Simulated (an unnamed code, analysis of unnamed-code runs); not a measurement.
# V_O under the (001) surface of Sr2SnO4: energy against depth, part 2 of 2

Question: does neutral V_O prefer the (001) surface of Sr2SnO4 or the inside, and by how much? The same defect is put at one site in each of several layers from the top towards the middle of one slab. Model: a cell of 56 host atoms with 1 O taken out.

unnamed code; plane-wave PAW DFT, PBEsol and LDA; a slab with vacuum, neutral defects.

So far. Step 2 (The clean slab): On a dense mesh the slab's energy differs by under 1 meV an atom, so the sampling is kept; the layers are compared at one sampling, where most of this error should cancel, which was not tested. Step 3 (Does the supercell reconstruct?): Atoms end at most 0.52 Å from the small cell's positions: the larger cell lets the slab distort, and the defects are built on the new structure.

## Step 5: Energies and states

Level of this step: plane-wave PAW DFT, PBEsol, periodic cell with vacuum; single point of a neutral defect in a slab on the structure relaxed with PBEsol; PAW set soft_1 (unnamed code).

Single points on the relaxed structures give the energies, all at one sampling, and show where the defect's states lie.

layer1_M0.point.pbesol/input.yaml reads:

```yaml
crystal:
  lattice:
    - [8.128364, 0.0, 0.0]
    - [0.0, 8.128364, 0.0]
    - [0.0, 0.0, 23.0]
  atoms:
    - { symbol: Sr, position: [0.2710315, 0.19885752, 0.71597331] }
    - { symbol: Sr, position: [0.51125656, 0.53547479, 0.2812197] }
[... 2 atom lines left out ...]
    - { symbol: Sn, position: [0.49127069, 0.48994561, 0.64727148] }
[... 3 atom lines left out ...]
    - { symbol: O, position: [0.23832672, 0.54991891, 0.63097684] }
[... 4 atom lines left out ...]
    - { symbol: Sr, position: [0.2196835, 0.73414073, 0.715984] }
[... 7 atom lines left out ...]
    - { symbol: O, position: [0.55140309, 0.74844769, 0.65046941] }
[... 14 atom lines left out ...]
    - { symbol: O, position: [0.7507254, 0.44379603, 0.64390442] }
[... 17 atom lines left out ...]
    - { symbol: O, position: [0.99963283, 0.80064276, 0.35106988] }
basis:
  ecutwfc: 420
  xc_grid: 2
hamiltonian:
  xc: pbesol
  pseudopotentials: { kind: paw, paw: { folder: soft_1 }, xc_functional: pbe }
kpoints:
  mp_grid: { grid: [2, 2, 1] }
scf:
  occupations: { method: fermi_dirac, width: 0.01 }
  max_iter: 100
output:
  forces: true
  eigenvalues: true
  eigenstates: { localisation: true }
  populations: true
  write_density: true
  write_potential: true
  volumetric_format: npy
checkpoint:
  write: "../layer1_M0.point.pbesol.run"
  compress: false
  write_wavefunctions: false
  write_every: 100000
```

Run with:

```console
$ dft run input.yaml --threads 32 --pin off --max-ram 84787MiB --backend cuda --events-out ev --progress --plain --runs-dir out --max-vram 78GiB
```

Log:

```text
[...]
Crystal: 55 atoms, lattice volume = 1519.617 Å³
Basis set: ecut = 420 eV, 29653 PW (Γ), exchange–correlation on 120×120×320 points (8 copies of the dense FFT grid, shifted against one another)
Bands: 284, of which v1, the nominal top of the filled ones, is band 229 counted from 1 (228 counted from 0)
[...]
SCF iter   2: F=—  HF=-120915.688682 eV  |F-HF|=—  |Δ(HF+E_count)|=    5.11e1  Δρ=5.49e-2  dr2=2.32e1  ethr=3.10e-3  ⟨swp⟩=4.5  Hψ=2584  notcnv=0  defer=204
[...]
SCF iter  13: F=—  HF=-120909.868602 eV  |F-HF|=—  |Δ(HF+E_count)|=   1.12e-7  Δρ=2.81e-6  dr2=1.06e-7  ethr=9.52e-11  ⟨swp⟩=2.0  Hψ=1622  notcnv=0  defer=200
SCF iter  14: F=-120909.868602 eV  HF=-120909.868602 eV  |F-HF|=6.29e-9  |Δ(HF+E_count)|=   1.97e-8  Δρ=1.15e-6  dr2=1.97e-8  ethr=2.18e-11  ⟨swp⟩=32.0  Hψ=15045  notcnv=0
SCF 1 converged in 14 iterations: F = -120909.868602 eV  dr2 = 1.97e-8
[...]
SCF converged after 14 iterations
[...]
--- Löwdin populations: 55 sites ---
[...]
spilling = 0.012704 (of n_electrons = 458.000000)
[...]
```

It took 3.9 s on 1 × NVIDIA GB200 with 32 threads of Arm Neoverse V2, shared host; peak memory 2.1 GiB.

From eigenstates.tsv, first k-point; energies on the run's zero. The participation number counts the atoms that a state is spread over, of 55; bands count from 0.

| spin | band | energy (eV) | occupation | participation | largest share on | share |
| --- | --- | --- | --- | --- | --- | --- |
| both | 223 | 2.565 | 2.00 | 10.3 | O35 | 0.23 |
| both | 224 | 2.618 | 2.00 | 6.8 | O21 | 0.31 |
| both | 225 | 2.624 | 2.00 | 12.8 | O20 | 0.13 |
| both | 226 | 2.649 | 2.00 | 13.6 | O48 | 0.17 |
| both | 227 | 2.689 | 2.00 | 9.3 | O7 | 0.21 |
| both | 228 | 3.928 | 2.00 | 9.2 | Sn5 | 0.27 |
| both | 229 | 5.509 | 0.00 | 21.3 | O20 | 0.08 |
| both | 230 | 5.700 | 0.00 | 9.9 | Sr14 | 0.15 |
| both | 231 | 6.268 | 0.00 | 29.4 | Sn5 | 0.06 |
| both | 232 | 6.589 | 0.00 | 27.1 | O20 | 0.07 |
| both | 233 | 7.139 | 0.00 | 7.2 | Sr1 | 0.22 |

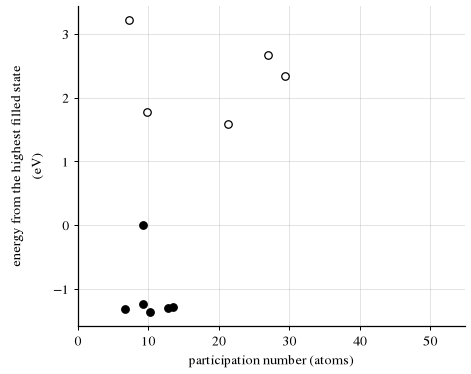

States next to the filling edge at the first k-point: energy against spread. Filled marks are occupied, open marks empty.

Under PBEsol, periodic cell with vacuum at the first k-point of a 2×2×1 Γ-centred mesh, the highest filled state is spread over 9 of 55 atoms, and the lowest empty one, 1.58 eV above it, is spread over 21 of 55 atoms.

Against the clean slab and O (O2 molecule):

| layer | depth (Å) | total moment (μB) | formation energy (eV) | against the deepest layer (eV) |
| --- | --- | --- | --- | --- |
| 1 | 0.00 | 0 | 4.06 | -0.49 |
| 1 | 0.00 | 2 | 5.30 | 0.74 |
| 2 | 1.75 | 0 | 4.43 | -0.12 |
| 2 | 1.75 | 2 | 5.70 | 1.15 |
| 3 | 4.06 | 0 | 4.55 | 0.00 |
| 3 | 4.06 | 2 | 5.97 | 1.41 |

## Step 6: The same structures under LDA

LDA on the same structures tests whether the order of the layers belongs to the functional.

layer1_M0.point.lda/input.yaml, as its differences from layer1_M0.point.pbesol/input.yaml of step 5:

```diff
@@ -24,3 +24,3 @@
 hamiltonian:
-  xc: pbesol
+  xc: lda
   pseudopotentials: { kind: paw, paw: { folder: soft_1 }, xc_functional: pbe }
@@ -30,3 +30,3 @@
   occupations: { method: fermi_dirac, width: 0.01 }
-  max_iter: 100
+  max_iter: 80
 output:
@@ -36,7 +36,4 @@
   populations: true
-  write_density: true
-  write_potential: true
-  volumetric_format: npy
 checkpoint:
-  write: "../layer1_M0.point.pbesol.run"
+  write: "../layer1_M0.point.lda.run"
   compress: false
```

Log:

```text
[...]
Crystal: 55 atoms, lattice volume = 1519.617 Å³
Basis set: ecut = 420 eV, 29653 PW (Γ), exchange–correlation on 120×120×320 points (8 copies of the dense FFT grid, shifted against one another)
Bands: 284, of which v1, the nominal top of the filled ones, is band 229 counted from 1 (228 counted from 0)
[...]
SCF iter   2: F=—  HF=-119417.885671 eV  |F-HF|=—  |Δ(HF+E_count)|=    5.13e1  Δρ=5.63e-2  dr2=2.49e1  ethr=3.10e-3  ⟨swp⟩=4.8  Hψ=2591  notcnv=0  defer=203
[...]
SCF iter  12: F=—  HF=-119410.601034 eV  |F-HF|=—  |Δ(HF+E_count)|=   6.92e-8  Δρ=4.81e-6  dr2=2.89e-7  ethr=2.81e-10  ⟨swp⟩=2.8  Hψ=1791  notcnv=0  defer=200
SCF iter  13: F=-119410.601034 eV  HF=-119410.601034 eV  |F-HF|=7.35e-9  |Δ(HF+E_count)|=  6.40e-10  Δρ=1.83e-6  dr2=3.91e-8  ethr=2.18e-11  ⟨swp⟩=28.0  Hψ=9150  notcnv=0
SCF 1 converged in 13 iterations: F = -119410.601034 eV  dr2 = 3.91e-8
[...]
SCF converged after 13 iterations
[...]
--- Löwdin populations: 55 sites ---
[...]
spilling = 0.012778 (of n_electrons = 458.000000)
[...]
```

Run time: 2.8 s. Hardware: 1 × NVIDIA GB200 with 32 threads; peak memory 2.1 GiB.

Against the clean slab and O (O2 molecule):

| layer | depth (Å) | total moment (μB) | formation energy (eV) | against the deepest layer (eV) |
| --- | --- | --- | --- | --- |
| 1 | 0.00 | 0 | 4.29 | -0.55 |
| 1 | 0.00 | 2 | 5.68 | 0.84 |
| 2 | 1.75 | 0 | 4.92 | 0.08 |
| 2 | 1.75 | 2 | 6.24 | 1.40 |
| 3 | 4.06 | 0 | 4.84 | 0.00 |
| 3 | 4.06 | 2 | 6.41 | 1.57 |

The highest layer obtained now stands −0.55 eV from the deepest, against −0.49 eV before.

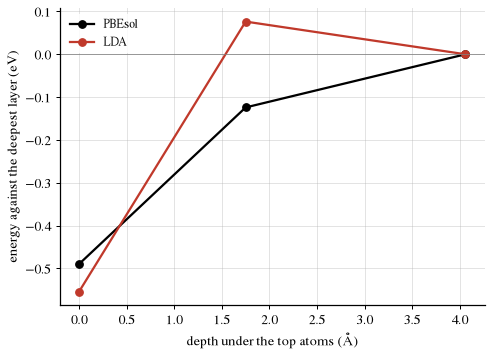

Lowest energy of the defect in each layer, against the deepest one.

## Step 7: What came out

```json
{
 "highest less deepest of the layers obtained (PBEsol)": "-0.49 eV",
 "layer of the lowest energy (PBEsol)": "1",
 "highest less deepest of the layers obtained (LDA)": "-0.55 eV",
 "layer of the lowest energy (LDA)": "1"
}
```

**Reading.** Under PBEsol V_O is 0.49 eV lower in layer 1 than in layer 3, 4.1 Å down, so it segregates to the surface. At 600 K the Boltzmann factor between the best layer and the deepest is about 10^4 a site, entropy of vibration left out. The two deepest layers differ by 0.12 eV, so it has not levelled off: the slab is too thin, or the sites are unlike. The functionals give the same layer as lowest. The clean slab's gap at this sampling is 2.70 eV. Limits: neutral states alone; one site a layer, which need not be the same crystallographic site in every layer, at most four layers; one defect on one side of the slab, 8.1 Å from its images and with no dipole correction; the deepest layer of so thin a slab is not yet bulk, and the thickness was not varied; the in-plane lattice is the database's, not relaxed here; no adsorbates, no temperature.

[Logs are printed without paths, hosts, clocks, repeated set-up lines and the standing remarks that a program may print on its own settings, such as how far it seeks lower states.]

[Hosts, paths, dates, database ids (printed as entryN), source tags and the programs' standing remarks are cut or masked in the printed files.]

[Maps of the electrostatic potential energy from the unnamed code leave out the sawtooth potential of an applied field or a dipole correction, so their vacuum need not be flat.]
